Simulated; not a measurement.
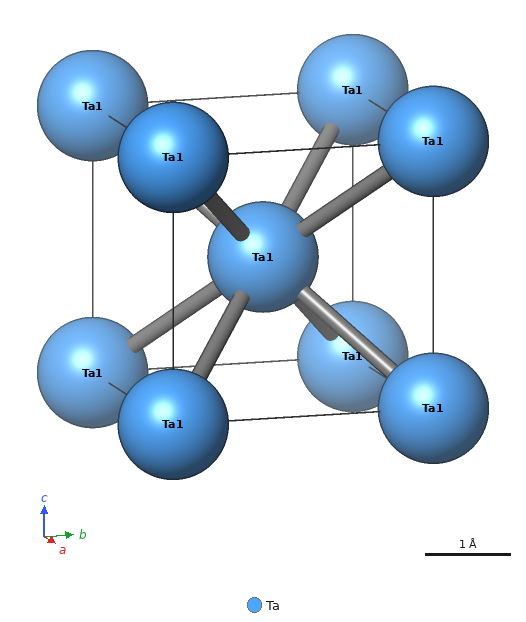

Figure 1. The starting structure (ball-and-stick view of the cell 2 times as large as that of the calculation, set on its symmetry axes, seen slightly off an axis; atoms are numbered from 1 in the order of the input). Near neighbours in the crystal (not all of them lie inside the picture): Ta has 8 Ta at 2.80 Å.

**Geometry relaxation of Ta**

System: Ta (1 atom in the cell).
Method: DFT LDA, scalar-relativistic, plane waves, PAW, no spin polarisation.

The structure derives from an entry of the Crystallography Open Database. It belongs to a series of runs on one base structure; here: relaxed at 11 GPa. Figures and captions count atoms from 1; the log counts them from 0 in places.

Input:
```yaml
crystal:
  lattice:
    - [-1.6158551899, 1.6158551899, 1.6158551899]
    - [1.6158551899, -1.6158551899, 1.6158551899]
    - [1.6158551899, 1.6158551899, -1.6158551899]
  atoms:
    - { symbol: Ta, position: [0.0, 0.0, 0.0] }
basis:
  ecutwfc: 420
kpoints:
  mp_grid: { grid: [20, 20, 20] }
hamiltonian:
  xc: lda
scf:
  occupations: { method: fermi_dirac, width: 0.15 }
output:
  forces: true
  stress: true
  eigenvalues: true
  write_density: true
  write_potential: true
  elf: true
  volumetric_format: npy
relax:
  adjacent_minimum: "off"
  f_tol: 0.001
  max_steps: 60
  cell: { stress_tol: 0.02, p_target: 11.0 }
```

Run as:
```bash
dft run input.yaml --threads 1 --pin off --max-ram 3072MiB --backend cpu --events-out ev --progress --plain --runs-dir out
```

Output:
```
Engine: dft, x86_64-unknown-linux-gnu
Pseudopotentials: kind: paw
Pseudopotential: Ta, paw, valence charge 13, recommended cutoff 420 eV (normal), Ta.paw
Functional definition: SPW92
  exchange = slater_x
  correlation = pw_c
Crystal: 1 atoms, lattice volume = 16.876 Å³
Basis set: ecut = 420 eV, 321 PW (Γ)
Bands: 11, of which v1, the nominal top of the filled ones, is band 7 counted from 1 (6 counted from 0)
Symmetry: 48 space group operations
Space group: Im-3m (ITA 229), of the structure as read, at distance tolerance 2.6e-5 Å
k-points: 256 of 8000
Non-local potential: Ta, projectors of the file, l = 0: 3, l = 1: 2, l = 2: 2, l = 3: 1
PAW form: soft (Blöchl's): semilocal exchange-correlation on the pseudo side does not see the compensation charge
PAW frozen core: Ta, regenerated for the run's functional, and the local potential with it (the file was generated under x = pbe(κ = 0.804, μ = 0.2195149727645171), c = pbe(β = 0.06672455060314922))
PAW one-centre angular grid: Ta, 590 points (default); XC on 64 Gauss nodes
Initial density: superposition of atomic densities (neutral atoms: chi_scale 0, normalization atom), corrected by the library's trained network
Initial wavefunctions: pseudopotential atomic-orbital guess
Functional: x = slater, c = lda
SCF iter   1: F=—  HF=-9682.652871 eV  |F-HF|=—  |Δ(HF+E_count)|=         —  Δρ=5.41e-3  dr2=3.78e-3  ethr=1.77e-3  ⟨swp⟩=5.1  Hψ=15570  notcnv=0
preconditioner: auto → none  [metal: Δε(μ)=0.006 eV  Ē_g=8.827 eV  σ=0.150 eV  W_gap=0.01  n_scr=0 (ndim 8)  ℏωp=20.2 eV  f_vac=0.000  D(μ)=1.23/eV (n_scr^D=12)]
SCF iter   2: F=—  HF=-9682.651462 eV  |F-HF|=—  |Δ(HF+E_count)|=   1.41e-3  Δρ=2.18e-3  dr2=3.64e-4  ethr=2.91e-5  ⟨swp⟩=1.4  Hψ=5155  notcnv=0
SCF iter   3: F=—  HF=-9682.651425 eV  |F-HF|=—  |Δ(HF+E_count)|=   3.78e-5  Δρ=5.02e-4  dr2=1.32e-5  ethr=2.80e-6  ⟨swp⟩=1.4  Hψ=3038  notcnv=0
SCF iter   4: F=—  HF=-9682.651425 eV  |F-HF|=—  |Δ(HF+E_count)|=   8.63e-7  Δρ=2.55e-5  dr2=3.61e-8  ethr=1.01e-7  ⟨swp⟩=1.3  Hψ=2961  notcnv=0
iter 5 did not close the SCF: its close was put off for the readings that it lacked (scf_convergence_deferred on its scf_iter line)
SCF iter   5: F=-9682.651425 eV  HF=-9682.651425 eV  |F-HF|=1.79e-9  |Δ(HF+E_count)|=   5.62e-9  Δρ=3.35e-6  dr2=2.04e-9  ethr=2.77e-10  ⟨swp⟩=2.4  Hψ=4711  notcnv=0
SCF iter   6: F=-9682.651425 eV  HF=-9682.651425 eV  |F-HF|=5.46e-12  |Δ(HF+E_count)|=   1.03e-9  Δρ=3.31e-7  dr2=1.69e-11  ethr=1.57e-11  ⟨swp⟩=4.9  Hψ=13786  notcnv=0
SCF 1 converged in 6 iterations: F = -9682.651425 eV  dr2 = 1.69e-11
  greatest PAW one-centre occupation: 1.000 electrons in one spin orbital (limit 2), on the Ta atom at site 0 (counted from 0), in its partial waves of l = 0
relax step   1: F+E_penalty+E_count = -9682.65142546 eV  Δ(F+E_penalty+E_count) = +0.000e0 eV  max|allowed force component| = 0.000e0 eV/Å  Δτ_max = 0.0000 Å  P = +4.987 GPa  Ω = 16.876 Å³  (6 SCF iters, dr2 threshold 1.00e-7 eV, accepted)
Crystal: 1 atoms, lattice volume = 15.371 Å³
Initial density: handed on by an earlier stage of this run
Initial wavefunctions: those handed on with the density
iter 1 solved again at ethr=6.35e-6 eV; its pass at ethr=3.10e-3 eV (dr2=8.26e-4 eV) is discarded
SCF iter   1: F=—  HF=-9682.490617 eV  |F-HF|=—  |Δ(HF+E_count)|=         —  Δρ=2.82e-3  dr2=8.44e-4  ethr=6.35e-6  ⟨swp⟩=1.4  Hψ=21572  notcnv=0
preconditioner: auto → none  [metal: Δε(μ)=0.018 eV  Ē_g=9.680 eV  σ=0.150 eV  W_gap=0.03  n_scr=0 (ndim 8)  ℏωp=21.2 eV  f_vac=0.000  D(μ)=1.13/eV (n_scr^D=12)]
SCF iter   2: F=—  HF=-9682.491133 eV  |F-HF|=—  |Δ(HF+E_count)|=   5.16e-4  Δρ=1.02e-3  dr2=6.48e-5  ethr=6.35e-6  ⟨swp⟩=2.4  Hψ=3816  notcnv=0
SCF iter   3: F=—  HF=-9682.491391 eV  |F-HF|=—  |Δ(HF+E_count)|=   2.58e-4  Δρ=1.61e-4  dr2=1.08e-6  ethr=4.99e-7  ⟨swp⟩=2.0  Hψ=3455  notcnv=0
SCF iter   4: F=-9682.491403 eV  HF=-9682.491403 eV  |F-HF|=4.72e-9  |Δ(HF+E_count)|=   1.21e-5  Δρ=1.25e-5  dr2=1.07e-8  ethr=7.69e-10  ⟨swp⟩=10.4  Hψ=20194  notcnv=0
SCF 2 converged in 4 iterations: F = -9682.491403 eV  dr2 = 1.07e-8
relax step   2: F+E_penalty+E_count = -9682.49140311 eV  Δ(F+E_penalty+E_count) = +1.600e-1 eV  max|allowed force component| = 0.000e0 eV/Å  Δτ_max = 0.0000 Å  P = +30.965 GPa  Ω = 15.371 Å³  energy of the carried Pulay correction = +4.513e-4 eV  (4 SCF iters, dr2 threshold 1.00e-7 eV, rejected (line search))
Crystal: 1 atoms, lattice volume = 16.502 Å³
iter 1 solved again at ethr=5.23e-6 eV; its pass at ethr=3.10e-3 eV (dr2=6.79e-4 eV) is discarded
SCF iter   1: F=—  HF=-9682.633163 eV  |F-HF|=—  |Δ(HF+E_count)|=         —  Δρ=2.21e-3  dr2=5.91e-4  ethr=5.23e-6  ⟨swp⟩=2.3  Hψ=21636  notcnv=0
preconditioner: auto → none  [metal: Δε(μ)=0.008 eV  Ē_g=9.052 eV  σ=0.150 eV  W_gap=0.01  n_scr=0 (ndim 8)  ℏωp=20.4 eV  f_vac=0.000  D(μ)=1.20/eV (n_scr^D=12)]
SCF iter   2: F=—  HF=-9682.633436 eV  |F-HF|=—  |Δ(HF+E_count)|=   2.73e-4  Δρ=7.99e-4  dr2=4.42e-5  ethr=4.55e-6  ⟨swp⟩=2.3  Hψ=3766  notcnv=0
SCF iter   3: F=—  HF=-9682.633587 eV  |F-HF|=—  |Δ(HF+E_count)|=   1.50e-4  Δρ=1.36e-4  dr2=9.36e-7  ethr=3.40e-7  ⟨swp⟩=2.0  Hψ=3458  notcnv=0
SCF iter   4: F=—  HF=-9682.633596 eV  |F-HF|=—  |Δ(HF+E_count)|=   9.02e-6  Δρ=1.07e-5  dr2=1.01e-8  ethr=7.20e-9  ⟨swp⟩=2.0  Hψ=3896  notcnv=0
SCF iter   5: F=—  HF=-9682.633596 eV  |F-HF|=—  |Δ(HF+E_count)|=   2.06e-9  Δρ=1.09e-6  dr2=1.67e-10  ethr=7.76e-11  ⟨swp⟩=2.2  Hψ=3961  notcnv=0
SCF iter   6: F=-9682.633596 eV  HF=-9682.633596 eV  |F-HF|=1.82e-12  |Δ(HF+E_count)|=  7.46e-11  Δρ=3.07e-8  dr2=4.25e-14  ethr=1.00e-12  ⟨swp⟩=4.0  Hψ=12592  notcnv=0
SCF 3 converged in 6 iterations: F = -9682.633596 eV  dr2 = 4.25e-14
relax step   3: F+E_penalty+E_count = -9682.63359594 eV  Δ(F+E_penalty+E_count) = +1.783e-2 eV  max|allowed force component| = 0.000e0 eV/Å  Δτ_max = 0.0000 Å  P = +10.478 GPa  Ω = 16.502 Å³  energy of the carried Pulay correction = +1.083e-4 eV  (6 SCF iters, accepted)
Crystal: 1 atoms, lattice volume = 16.469 Å³
iter 1 solved again at ethr=7.36e-9 eV; its pass at ethr=3.10e-3 eV (dr2=9.57e-7 eV) is discarded
SCF iter   1: F=—  HF=-9682.631384 eV  |F-HF|=—  |Δ(HF+E_count)|=         —  Δρ=5.84e-5  dr2=3.98e-7  ethr=7.36e-9  ⟨swp⟩=2.8  Hψ=19422  notcnv=0
preconditioner: auto → none  [metal: Δε(μ)=0.014 eV  Ē_g=9.061 eV  σ=0.150 eV  W_gap=0.02  n_scr=0 (ndim 8)  ℏωp=20.5 eV  f_vac=0.000  D(μ)=1.20/eV (n_scr^D=12)]
SCF iter   2: F=-9682.631384 eV  HF=-9682.631384 eV  |F-HF|=1.11e-7  |Δ(HF+E_count)|=   2.01e-7  Δρ=2.15e-5  dr2=3.04e-8  ethr=7.69e-10  ⟨swp⟩=6.2  Hψ=15866  notcnv=0
SCF 4 converged in 2 iterations: F = -9682.631384 eV  dr2 = 3.04e-8
relax step   4: F+E_penalty+E_count = -9682.63138382 eV  Δ(F+E_penalty+E_count) = +2.212e-3 eV  max|allowed force component| = 0.000e0 eV/Å  Δτ_max = 0.0000 Å  P = +10.994 GPa  Ω = 16.469 Å³  energy of the carried Pulay correction = +1.180e-4 eV  (2 SCF iters, dr2 threshold 1.00e-7 eV, accepted)
Initial wavefunctions: pseudopotential atomic-orbital guess (no wavefunctions were taken with the density)
iter 1 solved again at ethr=3.52e-8 eV; its pass at ethr=3.10e-3 eV (dr2=4.58e-6 eV) is discarded
SCF iter   1: F=—  HF=-9682.631278 eV  |F-HF|=—  |Δ(HF+E_count)|=         —  Δρ=2.49e-5  dr2=3.22e-8  ethr=3.52e-8  ⟨swp⟩=3.2  Hψ=23940  notcnv=0
preconditioner: auto → none  [metal: Δε(μ)=0.014 eV  Ē_g=9.062 eV  σ=0.150 eV  W_gap=0.02  n_scr=0 (ndim 8)  ℏωp=20.5 eV  f_vac=0.000  D(μ)=1.20/eV (n_scr^D=12)]
SCF iter   2: F=—  HF=-9682.631277 eV  |F-HF|=—  |Δ(HF+E_count)|=   2.18e-7  Δρ=1.16e-5  dr2=4.25e-9  ethr=2.48e-10  ⟨swp⟩=2.1  Hψ=3478  notcnv=0
SCF iter   3: F=—  HF=-9682.631277 eV  |F-HF|=—  |Δ(HF+E_count)|=   3.01e-8  Δρ=1.16e-6  dr2=1.23e-10  ethr=3.27e-11  ⟨swp⟩=2.4  Hψ=4252  notcnv=0
SCF iter   4: F=-9682.631277 eV  HF=-9682.631277 eV  |F-HF|=0.00e0  |Δ(HF+E_count)|=  1.71e-10  Δρ=1.32e-7  dr2=7.75e-13  ethr=1.00e-12  ⟨swp⟩=4.1  Hψ=12821  notcnv=0
SCF 5 converged in 4 iterations: F = -9682.631277 eV  dr2 = 7.75e-13
relax step   5: F+E_penalty+E_count = -9682.63127745 eV  Δ(F+E_penalty+E_count) = +1.064e-4 eV  max|allowed force component| = 0.000e0 eV/Å  Δτ_max = 0.0000 Å  P = +10.984 GPa  Ω = 16.469 Å³  stress off target by 1.58e-2 GPa  SCF on the basis re-selected at this cell (its energy is not comparable with the rows above)  (4 SCF iters)
```

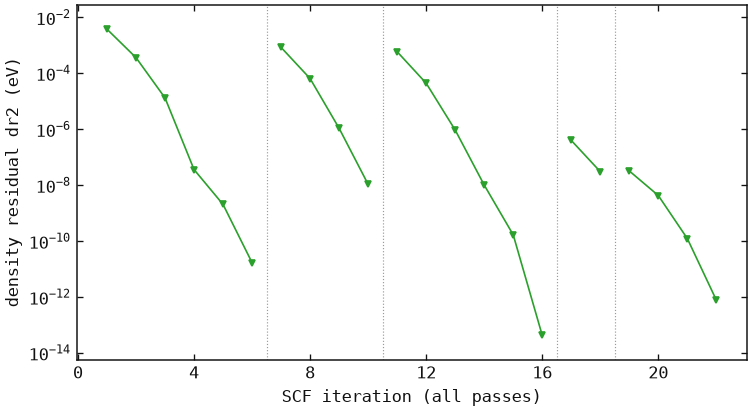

Figure 2. Convergence of the self-consistent field: density residual dr2 against the SCF iteration. The dotted lines part the SCF passes of the relaxation: geometry steps, rejected trials and re-solves on a re-selected basis. The 5 passes take 2 to 6 iterations each, 22 in all.

```
basis re-selected at this cell: Δ(F+E_penalty+E_count) = +1.064e-4 eV, ΔP = -0.009 GPa vs the last step (what re-selecting the basis moved, of the pressure what is left beyond the Pulay correction that the steps carried, after the strain that the cell walked since its last selection, with what the two solves' SCF thresholds leave and, on support functions, any second-order correction that the steps lacked; it is no measure of the basis error at this ecutwfc). This SCF's stress stands 1.58e-2 GPa from its target on what of the cell is left free (relax.cell.stress_tol is 2.00e-2 GPa) and its largest allowed force component is 0.00e0 eV/Å (relax.f_tol is 1.00e-3 eV/Å): within both
SCF converged after 4 iterations
Free energy (F): -9682.631277 eV
Harris-Foulkes:  -9682.631277 eV  (|F-HF|=0.00e0)
Internal energy: -9682.543376 eV  (E = F + TS)
E sigma→0 (E₀):  -9682.587327 eV
Entropy (-TS):   -0.087901 eV (-87.901 meV/atom)
Fermi energy:    20.287128 eV
--- Per-component energies (eV) ---
  E_band       = -81.346550
  E_kinetic    = 369.919632
  E_local      = -502.355790  (includes V_loc(G=0)·N_el)
  E_nonlocal   = 21.774370
  E_hartree    = 176.932531
  E_xc         = -218.093358
  E_vxc        = -205.676411  (∫ρ·V_xc dr)
  E_paw        = -8149.574791  (= ΣΔE_a)
  E_vpaw       = -118.873561  (= ΣTr[D̂ρ^β])
  E_aug_tail   = 0.000147  (compensation charges beyond the density's cutoff)
  E_ewald      = -1381.405019
  E_core_change = 0.258903  (= ΣΔE_core)
  E_smearing   = -0.087901  (= −TS)
  E_closure    = 0.000000  (closes the sum)
  Σ components = -9682.631277   (vs F -9682.631277, Δ=0.00e0)
--- Forces (eV/Å), atoms counted from 1 ---
  atom   1  Ta    -0.00000000     0.00000000    -0.00000000
  max |Σ_I F_I| component: 3.62e-31 eV/Å
--- Stress (GPa, compression-positive) ---
       10.984248       0.000000      -0.000000
        0.000000      10.984248       0.000000
        0.000000      -0.000000      10.984248
  P = ⅓ Tr σ = 10.9842 GPa (109.842 kbar)
--- Band table (eV; the first three rows and the last of 256) ---
  k-point 0: bands = ["-46.5965", "-12.3922", "-12.3922", "-12.3922", "12.0670", "20.9273", "20.9273", "20.9273", "24.5106", "24.5106", "35.3277"]
  k-point 1: bands = ["-46.5923", "-12.4350", "-12.4051", "-12.3925", "12.1927", "20.8444", "20.9061", "21.0511", "24.3672", "24.5097", "35.4446"]
  k-point 2: bands = ["-46.5802", "-12.5579", "-12.4423", "-12.3935", "12.5574", "20.6132", "20.8191", "21.4193", "24.0505", "24.5134", "35.7583"]
  k-point 255: bands = ["-46.2979", "-13.4771", "-13.4771", "-13.4771", "15.8855", "15.8855", "27.8073", "27.8073", "27.8073", "29.7868", "29.7868"]
--- Relaxed structure (4 steps of the walk, 3 accepted, 1 SCFs on fresh bases) ---
  F+E_penalty+E_count = -9682.63127745 eV   max|allowed force component| = 0.000e0 eV/Å   (the final SCF, on the basis selected at the relaxed cell)
  cell:  # Å, volume = 16.4688 Å³
    - [-1.602755954605194, 1.602755954605194, 1.602755954605194]
    - [1.602755954605194, -1.602755954605194, 1.602755954605194]
    - [1.602755954605194, 1.602755954605194, -1.602755954605194]
  atoms:
    - { symbol: Ta, position: [0.0, 0.0, 0.0] }
```

Trajectory as extended XYZ (Å, eV, eV/Å), 5 frames, from step=1 to step=5:
```
1
Lattice="-1.6159 1.6159 1.6159 1.6159 -1.6159 1.6159 1.6159 1.6159 -1.6159" Properties=species:S:1:pos:R:3:forces:R:3 step=1 energy=-9682.65143 pressure_GPa=4.99
Ta    0.0000    0.0000    0.0000    0.0000   0.0000   0.0000
1
Lattice="-1.5663 1.5663 1.5663 1.5663 -1.5663 1.5663 1.5663 1.5663 -1.5663" Properties=species:S:1:pos:R:3:forces:R:3 step=2 energy=-9682.49140 pressure_GPa=30.97 accepted=F
Ta    0.0000    0.0000    0.0000    0.0000   0.0000   0.0000
1
Lattice="-1.6038 1.6038 1.6038 1.6038 -1.6038 1.6038 1.6038 1.6038 -1.6038" Properties=species:S:1:pos:R:3:forces:R:3 step=3 energy=-9682.63360 pressure_GPa=10.48
Ta    0.0000    0.0000    0.0000    0.0000   0.0000   0.0000
1
Lattice="-1.6028 1.6028 1.6028 1.6028 -1.6028 1.6028 1.6028 1.6028 -1.6028" Properties=species:S:1:pos:R:3:forces:R:3 step=4 energy=-9682.63138 pressure_GPa=10.99
Ta    0.0000    0.0000    0.0000    0.0000   0.0000   0.0000
1
Lattice="-1.6028 1.6028 1.6028 1.6028 -1.6028 1.6028 1.6028 1.6028 -1.6028" Properties=species:S:1:pos:R:3:forces:R:3 step=5 energy=-9682.63128 pressure_GPa=10.98
Ta    0.0000    0.0000    0.0000    0.0000   0.0000   0.0000
```

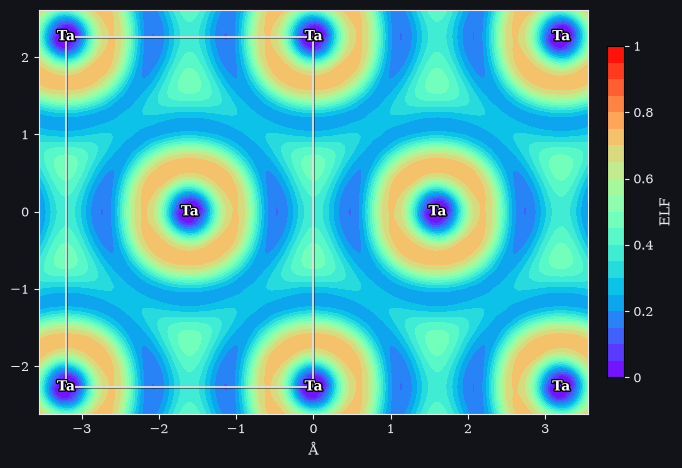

Figure 3. Electron localisation function on the (11̄0) plane of the conventional cell. Atoms in the plane: Ta. Ta–Ta (2.78 Å): the ELF is about 0.30 at the midpoint; no shared electron pair. The strong features right at Ta lie inside the PAW spheres (semicore, d or f shells) and say nothing about bonding. The fields are those of the smooth PAW valence density.

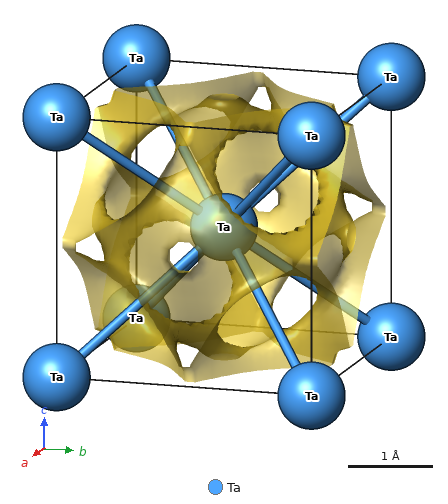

Figure 4. Isosurface of the electron localisation function at 0.4 (yellow), seen slightly off an axis. Only the valence region is drawn (cores and ρ < 0.01 e/Å³ removed). Sticks mark near contacts. The outline is the cell set on symmetry axes. The ELF exceeds this value in one network that runs through the whole crystal, counted in one cell of 2 atoms. Along the contacts the grid gives the following. Ta–Ta (2.78 Å): the ELF is about 0.30 at the midpoint; no localised pair between them.

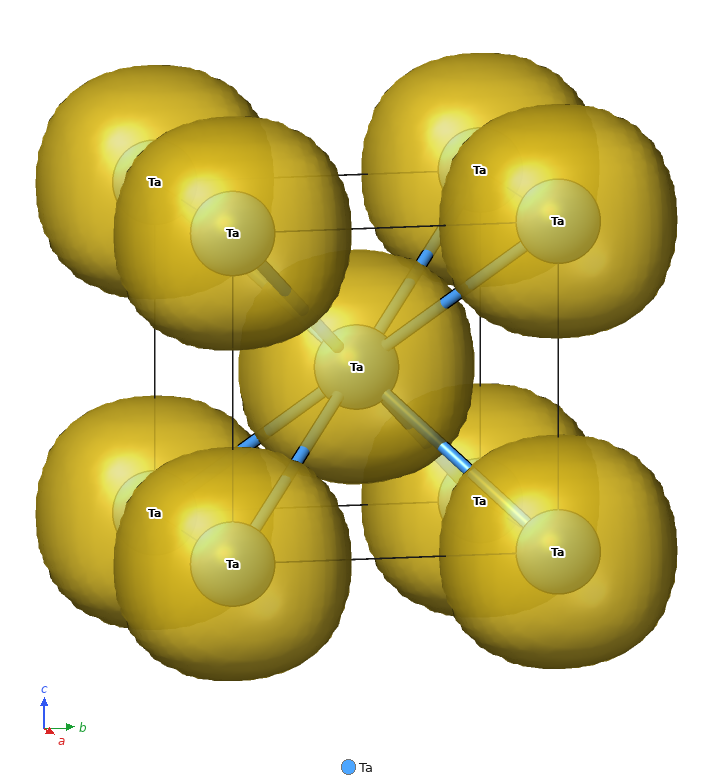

Figure 5. Isosurface of the valence electron density at 0.4 e/Å³ (yellow), seen slightly off an axis. Sticks mark near contacts. The outline is the cell set on symmetry axes. At this value the density breaks into separate islands; it holds about 75 % of the electrons treated as valence (semicore included). It is pinched off along the Ta–Ta (2.78 Å) contacts. On the grid the lowest density along these lines, outside the cores, is 0.34 e/Å³ (Ta–Ta, 2.78 Å).

Summary:

| quantity | value |
| --- | --- |
| outcome | converged |
| space group (tolerance 0.01 Å) | Im-3m (229) |
| electrons treated | 13 |
| free energy | −9682.6313 eV |
| Fermi energy | 20.287 eV |
| gap on the k-point mesh | none (metallic) |
| pressure | 10.98 GPa |
| final volume | 16.47 Å³ |
| largest force (length of the vector) at the end | under 0.001 eV/Å |
| final cell | a = 2.776 Å, b = 2.776 Å, c = 2.776 Å, α = 109.47°, β = 109.47°, γ = 109.47° |
| hardware | 1 thread of Intel Xeon (Sapphire Rapids), 32 GiB of memory available, shared host |
| wall time | 12 s |
| peak memory | 0.41 GiB |

Notes:

Results for this metal are sensitive to the k-point mesh. Spin–orbit coupling is left out, which matters for Ta. The cell was relaxed to the target pressure of the input; what is minimised is then the enthalpy E + pV.
